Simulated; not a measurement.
Run report: Sc2Mo, single-point calculation

System: Sc2Mo (6 atoms in the cell).
Method: DFT PBE, scalar-relativistic, plane waves, PAW, no spin polarisation.

The structure was made by a generator, so it may or may not be a known phase. Figures and captions count atoms from 1; the log counts them from 0 in places.

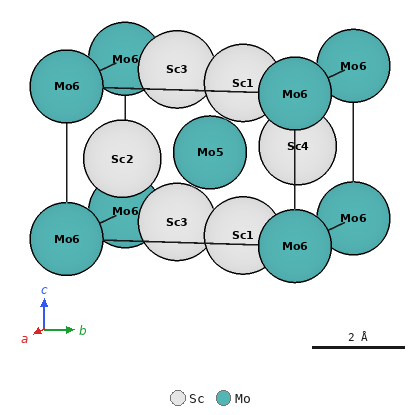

**Figure 1.** The structure as given in the input (spheres-only view of the cell of the calculation, seen slightly off an axis; atoms are numbered from 1 in the order of the input). An atom can appear more than once, as a periodic image.

### Key numbers

| quantity | value |
| --- | --- |
| outcome | converged |
| space group (tolerance 0.01 Å) | P4₂/mnm (136) |
| electrons treated | 72 |
| free energy | −18440.7729 eV |
| Fermi energy | 18.071 eV |
| gap on the k-point mesh | none (metallic) |
| pressure | 73.28 GPa |
| largest force (length of the vector) | 1.445 eV/Å |
| hardware | 1 thread of AMD EPYC (Zen 3), 189 GiB of memory available, shared host |
| wall time | 11 s |
| peak memory | 0.41 GiB |

### Remarks

The cell is under a pressure of 73 GPa at this level, so it is not at its equilibrium volume.

### The input
```yaml
crystal:
  lattice:
    - [5.14685417, 0.0, 0.0]
    - [0.0, 5.14685417, 0.0]
    - [0.0, 0.0, 3.35529823]
  atoms:
    - { symbol: Sc, position: [0.69422925, 0.69422925, 0.0] }
    - { symbol: Sc, position: [0.80577075, 0.19422925, 0.5] }
    - { symbol: Sc, position: [0.30577075, 0.30577075, 0.0] }
    - { symbol: Sc, position: [0.19422925, 0.80577075, 0.5] }
    - { symbol: Mo, position: [0.5, 0.5, 0.5] }
    - { symbol: Mo, position: [0.0, 0.0, 0.0] }
basis:
  ecutwfc: 420
kpoints:
  mp_grid: { grid: [4, 4, 6] }
hamiltonian:
  xc: pbe
scf:
  occupations: { method: gaussian, width: 0.1 }
  lower_state_search: "off"
output:
  forces: true
  stress: true
  eigenvalues: true
```

Command:
```bash
dft run input.yaml --threads 1 --pin off --max-ram 2560MiB --backend cpu --events-out ev --progress --plain --runs-dir out
```

### Log
```
Engine: dft, x86_64-unknown-linux-gnu
Pseudopotentials: kind: paw
Pseudopotential: Sc, paw, valence charge 11, recommended cutoff 420 eV (normal), Sc.paw
Pseudopotential: Mo, paw, valence charge 14, recommended cutoff 420 eV (normal), Mo.paw
Functional definition: PBE
  parameter kappa = 0.804
  parameter beta = 0.06672455060314922
  exchange = pbe_x(kappa = kappa, mu = beta*pi^2/3)
  correlation = pbe_c(beta = beta)
Crystal: 6 atoms, lattice volume = 88.882 Å³
Basis set: ecut = 420 eV, 1723 PW (Γ), exchange–correlation on 72×72×48 points (8 copies of the dense FFT grid, shifted against one another)
Bands: 44, of which v1, the nominal top of the filled ones, is band 36 counted from 1 (35 counted from 0)
Symmetry: 16 space group operations
Space group: P42/mnm (ITA 136), of the structure as read, at distance tolerance 4.5e-5 Å
k-points: 24 of 96
Non-local potential: Sc, projectors of the file, l = 0: 3, l = 1: 2, l = 2: 3, l = 3: 1
Non-local potential: Mo, projectors of the file, l = 0: 3, l = 1: 2, l = 2: 2, l = 3: 1
PAW form: soft (Blöchl's): semilocal exchange-correlation on the pseudo side does not see the compensation charge
PAW one-centre angular grid: Sc, 590 points (default); XC on 64 Gauss nodes
PAW one-centre angular grid: Mo, 590 points (default); XC on 64 Gauss nodes
Initial density: superposition of atomic densities (neutral atoms: chi_scale 0, normalization atom), corrected by the library's trained network
Initial wavefunctions: pseudopotential atomic-orbital guess
Functional: x = pbe(κ = 0.804, μ = 0.2195149727645171), c = pbe(β = 0.06672455060314922)
SCF iter   1: F=—  HF=-18440.839863 eV  |F-HF|=—  |Δ(HF+E_count)|=         —  Δρ=2.29e-2  dr2=5.26e-1  ethr=1.77e-3  ⟨swp⟩=5.8  Hψ=3727  notcnv=0
preconditioner: auto → Kerker (q_TF=auto, 2.634 Å⁻¹)  [metal: Δε(μ)=0.054 eV  Ē_g=16.333 eV  σ=0.100 eV  W_gap=0.30  n_scr=30 (ndim 8)  ℏωp=27.2 eV  f_vac=0.000  D(μ)=4.04/eV (n_scr^D=38)]
SCF iter   2: F=—  HF=-18440.785307 eV  |F-HF|=—  |Δ(HF+E_count)|=   5.46e-2  Δρ=9.51e-3  dr2=7.48e-2  ethr=7.31e-4  ⟨swp⟩=2.0  Hψ=1676  notcnv=0  defer=48
SCF iter   3: F=—  HF=-18440.776592 eV  |F-HF|=—  |Δ(HF+E_count)|=   8.71e-3  Δρ=5.48e-3  dr2=2.26e-2  ethr=1.04e-4  ⟨swp⟩=1.0  Hψ=1010  notcnv=0  defer=48
SCF iter   4: F=—  HF=-18440.773240 eV  |F-HF|=—  |Δ(HF+E_count)|=   3.35e-3  Δρ=8.13e-4  dr2=9.32e-4  ethr=3.14e-5  ⟨swp⟩=2.3  Hψ=1402  notcnv=0  defer=48
SCF iter   5: F=—  HF=-18440.773158 eV  |F-HF|=—  |Δ(HF+E_count)|=   8.18e-5  Δρ=2.22e-4  dr2=5.00e-5  ethr=1.29e-6  ⟨swp⟩=2.0  Hψ=1290  notcnv=0  defer=48
SCF iter   6: F=—  HF=-18440.772914 eV  |F-HF|=—  |Δ(HF+E_count)|=   2.44e-4  Δρ=5.16e-5  dr2=2.85e-6  ethr=6.95e-8  ⟨swp⟩=2.1  Hψ=1366  notcnv=0  defer=48
SCF iter   7: F=—  HF=-18440.772914 eV  |F-HF|=—  |Δ(HF+E_count)|=   2.65e-7  Δρ=1.37e-5  dr2=1.87e-7  ethr=3.96e-9  ⟨swp⟩=2.0  Hψ=1275  notcnv=0  defer=48
SCF iter   8: F=-18440.772914 eV  HF=-18440.772914 eV  |F-HF|=1.02e-9  |Δ(HF+E_count)|=   2.39e-9  Δρ=2.46e-6  dr2=5.33e-9  ethr=1.39e-10  ⟨swp⟩=9.5  Hψ=3748  notcnv=0
SCF 1 converged in 8 iterations: F = -18440.772914 eV  dr2 = 5.33e-9
  greatest PAW one-centre occupation: 1.001 electrons in one spin orbital (limit 2), on the Mo atom at site 5 (counted from 0), in its partial waves of l = 1
```

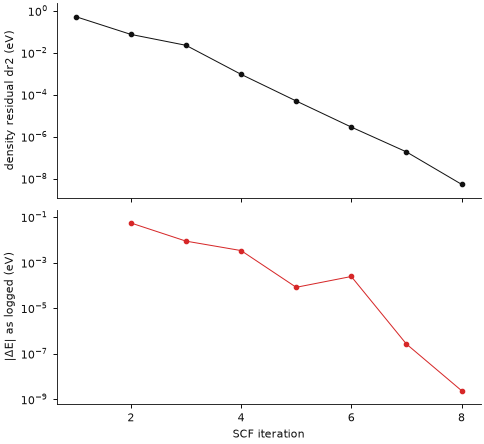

**Figure 2.** Convergence of the self-consistent field: density residual dr2 and size of the energy change against the SCF iteration. The residual falls at every step.

```
SCF converged after 8 iterations
Free energy (F): -18440.772914 eV
Harris-Foulkes:  -18440.772914 eV  (|F-HF|=1.02e-9)
Internal energy: -18440.751610 eV  (E = F + TS)
E sigma→0 (E₀):  -18440.762262 eV
Entropy (-TS):   -0.021304 eV (-3.551 meV/atom)
Fermi energy:    18.071235 eV
--- Per-component energies (eV) ---
  E_band       = -432.383234
  E_kinetic    = 2030.749129
  E_local      = -5137.704436  (includes V_loc(G=0)·N_el)
  E_nonlocal   = 664.626938
  E_hartree    = 1902.423549
  E_xc         = -808.277214
  E_vxc        = -1007.655738  (∫ρ·V_xc dr)
  E_paw        = -10248.526387  (= ΣΔE_a)
  E_vpaw       = -787.244098  (= ΣTr[D̂ρ^β])
  E_aug_tail   = 0.000137  (compensation charges beyond the density's cutoff)
  E_ewald      = -6844.043325
  E_smearing   = -0.021304  (= −TS)
  E_closure    = -0.000000  (closes the sum)
  Σ components = -18440.772914   (vs F -18440.772914, Δ=0.00e0)
--- Forces (eV/Å), atoms counted from 1 ---
  atom   1  Sc     1.02189291     1.02189291     0.00000000
  atom   2  Sc    -1.02189291     1.02189291     0.00000000
  atom   3  Sc    -1.02189291    -1.02189291     0.00000000
  atom   4  Sc     1.02189291    -1.02189291     0.00000000
  atom   5  Mo     0.00000000     0.00000000     0.00000000
  atom   6  Mo     0.00000000    -0.00000000     0.00000000
  max |Σ_I F_I| component: 2.22e-16 eV/Å
--- Stress (GPa, compression-positive) ---
       64.372343       0.000000       0.000000
        0.000000      64.372343       0.000000
        0.000000       0.000000      91.098053
  P = ⅓ Tr σ = 73.2809 GPa (732.809 kbar)
--- Band table (eV; the first three rows and the last of 24) ---
  k-point 0: bands = ["-41.5928", "-41.5533", "-30.0727", "-30.0727", "-29.9919", "-29.9780", "-16.5340", "-16.4829", "-16.4829", "-16.4004", "-15.8514", "-15.8514", "-9.5109", "-9.3852", "-9.0107", "-9.0107", "-8.9684", "-8.5985", "-8.5985", "-8.3945", "-8.3442", "-8.3334", "-8.3170", "-8.3170", "12.8420", "13.2053", "14.1072", "15.1128", "15.1128", "15.4952", "15.5446", "15.6467", "16.4874", "16.4874", "17.9656", "17.9656", "18.1239", "19.1650", "20.1923", "20.3999", "20.6787", "21.0579", "21.0579", "21.5130"]
  k-point 1: bands = ["-41.5801", "-41.5459", "-30.0586", "-30.0586", "-30.0235", "-30.0116", "-16.5257", "-16.4699", "-16.4699", "-16.4078", "-15.9605", "-15.9605", "-9.3986", "-9.2870", "-8.9428", "-8.9428", "-8.9235", "-8.5965", "-8.5965", "-8.4429", "-8.4425", "-8.4257", "-8.3029", "-8.3029", "13.3199", "13.5499", "14.5093", "14.5093", "14.5646", "15.2674", "15.3873", "15.8849", "17.5688", "17.5688", "17.8922", "17.8922", "18.0151", "19.4037", "20.0420", "20.1664", "20.4931", "21.0292", "21.0292", "21.6281"]
  k-point 2: bands = ["-41.5527", "-41.5328", "-30.0860", "-30.0793", "-30.0302", "-30.0302", "-16.4976", "-16.4430", "-16.4430", "-16.4270", "-16.1717", "-16.1717", "-9.1742", "-9.0995", "-8.8049", "-8.7962", "-8.7962", "-8.6542", "-8.6357", "-8.5971", "-8.5971", "-8.5167", "-8.2931", "-8.2931", "14.1275", "14.1275", "14.3615", "14.4046", "14.8637", "14.9208", "15.7999", "16.6434", "17.4688", "17.4688", "17.7387", "19.2681", "19.2681", "19.3347", "20.0970", "20.2546", "20.4891", "20.6629", "20.6629", "20.9433"]
  k-point 23: bands = ["-41.5325", "-41.5325", "-30.1114", "-30.1114", "-30.0202", "-30.0202", "-16.4594", "-16.4594", "-16.4322", "-16.4322", "-16.2736", "-16.2736", "-9.0369", "-9.0369", "-8.7862", "-8.7862", "-8.7342", "-8.7342", "-8.5882", "-8.5882", "-8.5879", "-8.5879", "-8.2991", "-8.2991", "14.1716", "14.1716", "15.0355", "15.0355", "16.2643", "16.2643", "16.3286", "16.3286", "16.3936", "16.3936", "17.6481", "17.6481", "18.7586", "18.7586", "19.2970", "19.2970", "20.5567", "20.5567", "22.2334", "22.2334"]
```

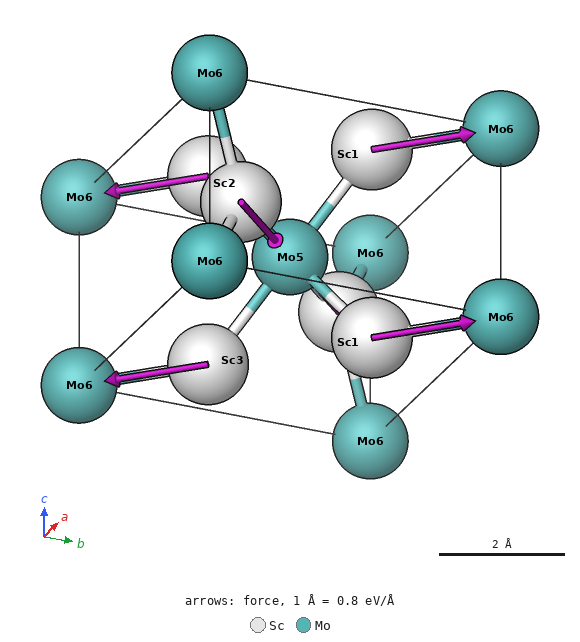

**Figure 3.** Forces on the atoms as pink arrows (ball-and-stick view of the cell of the calculation, seen at an oblique angle; atoms are numbered from 1 in the order of the input). The largest act on all 4 Sc atoms (1.45 eV/Å). The geometry is not a stationary point of this energy.

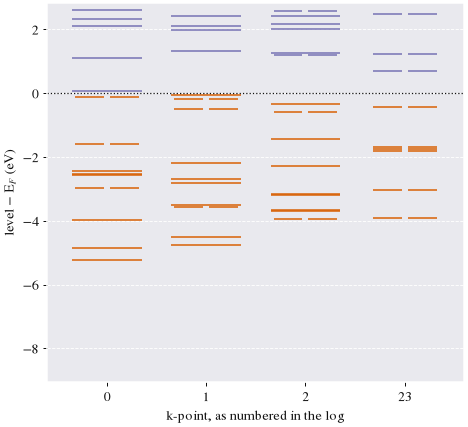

**Figure 4.** Kohn–Sham levels near the Fermi level (dotted) at the few k-points that the log prints; levels within 0.02 eV of each other stand side by side. The system is metallic on the full mesh.
